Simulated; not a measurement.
# How settings change the result for generalised stacking fault on (110) of BePd (80 atoms), part 4 of 4

Aim: see how far forces, energy and pressure of generalised stacking fault on (110) of BePd (80 atoms) move when the settings change, and what each change costs. A setting counts as converged where the r.m.s. difference of forces stays under 1 % of the r.m.s. force.

Kohn-Sham DFT, PBE, PAW (set soft_2), plane waves.

The cell: 40 Be and 40 Pd. The cell is under 6 Å thick along one periodic direction. The host structure and its lattice constant were typed by rule, without a check against the phase diagram.

So far. Step 9 (Cutoff 500 eV): Forces differ from the reference by 0.11 meV/Å r.m.s., 0.025 % of their size, well within a tolerance of 1 %; the energy by -1.2 meV/atom. Step 10 (Γ point alone): Forces differ from the reference by 162 meV/Å r.m.s., 38 % of their size, far over a tolerance of 1 %; the energy by +272 meV/atom and the pressure by +2.8 GPa. The setting is coarser than the default on purpose.

## 12. What the reference run shows (continued)

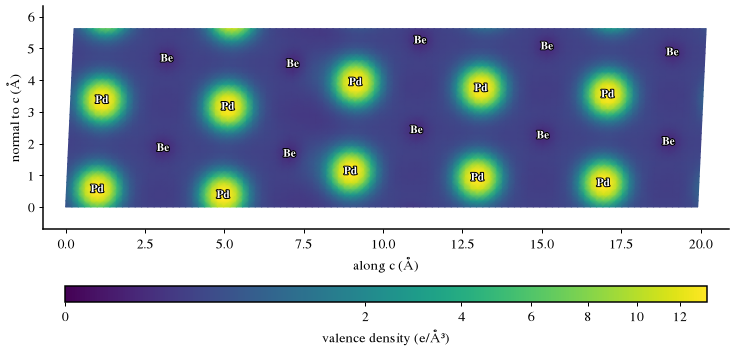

Valence density in the ca plane at fractional y = 0.000, with atoms of Be and Pd within 0.2 Å of it. It is the smooth field of the valence electrons, not physical close to the nuclei. The map starts off the cell's origin, so that atoms lie inside it. The colour scale is stretched toward low values.

Forces differ by site in this geometry: Be atoms with 13 neighbours bear 2.0 eV/Å on average, against 0.093 eV/Å for those with 14.

## 13. Local order

These statistics describe the geometry on which the runs were made.

Density 8.61 g/cm³, 11.13 Å³ an atom.

g(r), total and by pair (bins of 0.2 Å):

```
r (Å)  total  Be-Be  Be-Pd  Pd-Pd
 2.00   0.21   0.00   0.42   0.00
 2.20   0.00   0.00   0.00   0.00
 2.40   5.67   0.00  11.39   0.00
 2.60   0.00   0.00   0.00   0.00
 2.80   3.12   6.27   0.00   6.27
 3.00   0.30   0.40   0.19   0.40
 3.20   0.00   0.00   0.00   0.00
 3.40   0.16   0.31   0.00   0.31
 3.60   0.00   0.00   0.00   0.00
 3.80   0.06   0.00   0.12   0.00
 4.00   3.11   6.22   0.00   6.25
 4.20   0.02   0.05   0.00   0.03
 4.40   0.35   0.18   0.52   0.18
 4.60   4.37   0.14   8.61   0.12
 4.80   1.33   2.63   0.02   2.67
 5.00   0.24   0.07   0.42   0.06
 5.20   0.00   0.00   0.00   0.00
 5.40   0.13   0.24   0.01   0.24
 5.60   0.96   1.52   0.39   1.54
 5.80   0.07   0.15   0.00   0.15
 6.00   0.19   0.20   0.19   0.19
 6.20   4.22   3.58   4.77   3.79
 6.40   0.70   1.34   0.17   1.14
 6.60   0.16   0.33   0.00   0.33
 6.80   1.74   3.09   0.34   3.16
 7.00   0.38   0.80   0.00   0.73
 7.20   0.83   0.11   1.55   0.09
 7.40   1.76   0.35   3.17   0.37
```

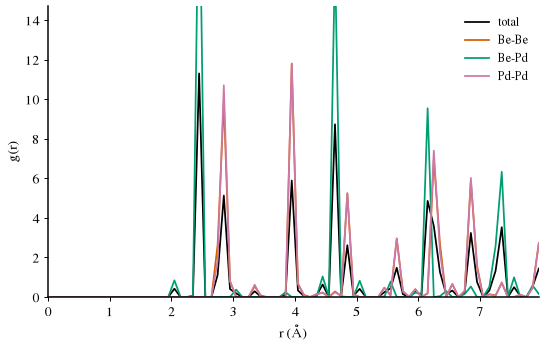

Pair distribution functions, with peaks cut at 14.

Bonds by pair of elements; cutoffs follow the first minimum of g(r), held within bounds set by covalent radii, and pairs that aren't listed don't count as bonded (cutoffs were set anew for this text, so counts can differ from the run's own analysis):

```
pair A-B  cutoff (Å)  bonds  mean length (Å)  spread (Å)  shortest (Å)  B about A  A about B
   Be-Be        2.98    119             2.82       0.038          2.77       5.95       5.95
   Be-Pd        2.72    312             2.43       0.063          2.01        7.8        7.8
   Pd-Pd        3.16    120             2.82        0.04          2.78          6          6
```

How many atoms have how many bonded neighbours:

```
element  mean  12  13  14
     Be  13.8   2   6  32
     Pd  13.8   0   8  32
```

Counting bonds as in the table, 80 % of Be atoms have 14 and 80 % of Pd atoms have 14 bonded neighbours.

A closer look about Be3, which bears the longest force: 15 atoms, nearest first, numbered in the order of the input, with positions taken from that point.

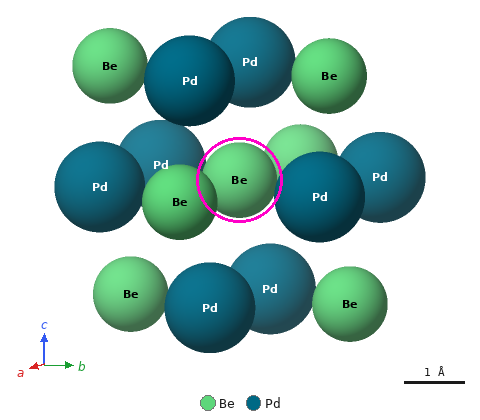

The atoms of the table, within 3.1 Å (arrows a, b, c point along x, y, z); some may hide others; the central atom is ringed.

```
atom      x      y      z  distance (Å)  bonds     Fx     Fy  Fz (eV/Å)
 Be3   0.00   0.00   0.00          0.00     13   0.70   0.09      -2.30
 Pd2  -0.46   0.01   1.95          2.01     13  -0.69   0.02       1.46
Pd78  -1.40  -1.97  -0.01          2.41     13   0.46  -0.05      -1.21
Pd80   1.40  -1.98  -0.04          2.43     13   0.67   0.09      -0.82
Pd64   1.39   0.01  -2.00          2.44     14   0.25   0.08      -0.14
Pd74  -1.41   2.00  -0.03          2.45     13   0.66   0.09      -0.93
Pd76   1.42   2.00  -0.02          2.46     13   0.45   0.01      -0.87
Pd62  -1.40   0.02  -2.02          2.46     14  -0.19  -0.02      -0.02
 Be1  -2.80   0.02  -0.03          2.80     13   0.51  -0.03      -1.71
Be79   0.02  -1.96  -2.03          2.82     14  -0.07  -0.08       0.02
 Be1   2.83   0.02  -0.03          2.83     13   0.51  -0.03      -1.71
Be75   0.01   2.00  -2.01          2.84     14   0.07   0.01      -0.01
Be19   0.94  -1.98   1.97          2.94     13  -0.57   0.04       1.79
Be11   0.93   1.99   1.98          2.96     13  -0.53   0.10       1.75
 Pd4   2.35   0.01   1.98          3.07     13  -0.54   0.00       0.84
```

The column of bonds counts only the pairs Be-Be within 2.98 Å, Be-Pd within 2.72 Å, Pd-Pd within 3.16 Å; other neighbours, such as metal atoms beside each other in a compound, aren't counted, and periodic images can show an atom twice.

## 14. Results

```json
{
 "free energy per atom": "-3533.3410 eV/atom",
 "density": "8.611 g/cm³",
 "pressure": "4.532 GPa",
 "r.m.s. force component": "0.4282 eV/Å",
 "wall time of the 9 DFT runs": "15 min"
}
```

In words: Tightening the reference moves its forces by 0.025 % with a cutoff of 500 eV, 2.1 % with the k-mesh 5×4×2 and 0.0023 % with the preset high at the same cutoff, so it isn't converged in k-sampling. Of the other numerical variants, support functions high (0.043 %) and support functions low (0.14 %) stay within 1 % of the reference; cutoff 300 eV (1.0 %) and Γ point alone (38 %) lie over 1 %. At 80 atoms the fastest of the runs at a preset level, support functions low, takes roughly 1.5 times the time of plane waves (whose run also made extra analyses, so the like-for-like ratio is larger), in 14 SCF cycles against 9. Differences between support functions and plane waves include what basis error the plane-wave run still has.

51 levels are partly filled, by over 2 % (on the run's k-points), as in a metal. Forces differ by site in this geometry: Be atoms with 13 neighbours bear 2.0 eV/Å on average, against 0.093 eV/Å for those with 14. Counting bonds as in the table, 80 % of Be atoms have 14 and 80 % of Pd atoms have 14 bonded neighbours.

Caveats: In the spin-polarised runs the search for a state of lower energy was switched off. The geometry was built by rule, was displaced at random and isn't relaxed at this level: its force components are 0.43 eV/Å r.m.s. The stress is far from hydrostatic: its diagonal is 4.1, 2.5, 7.0 GPa, compression counted positive. The pressure of 4.5 GPa belongs to a cell and atoms that aren't relaxed at this level.

Wall times in the study that this comes from, which may hold more runs than are used here (BePd, 80 atoms), all on 8 threads of Intel Xeon 6975P-C (Granite Rapids), shared host:

| run | level | k-mesh | cutoff | runs | wall time |
| --- | --- | --- | --- | --- | --- |
| SCF and DOS | PBE | 4×3×1 | 420 eV | 2 | 48 to 51 s each |
| SCF | PBE, high-accuracy support functions | 4×3×1 | 420 eV | 1 | 6.1 min |
| SCF and DOS | PBE, spin-polarised | 4×3×1 | 420 eV | 1 | 99 s |
| SCF and DOS (altered settings) | PBE | 4×3×1 | 300 eV | 1 | 32 s |
| SCF and DOS | PBE | 5×4×2 | 420 eV | 1 | 2.5 min |
| SCF | PBE, low-accuracy support functions | 4×3×1 | 420 eV | 1 | 74 s |
| SCF and DOS | PBE | 4×3×1 | 500 eV | 1 | 58 s |
| SCF and DOS (altered settings) | PBE | 1×1×1 | 420 eV | 1 | 4.4 s |

[Logs are printed without paths, hosts, clocks, repeated set-up lines and the standing remarks that a program may print on its own settings, such as how far it seeks lower states.]

[Hosts, paths, dates, database ids (printed as entryN), source tags and the programs' standing remarks are cut or masked in the printed files.]
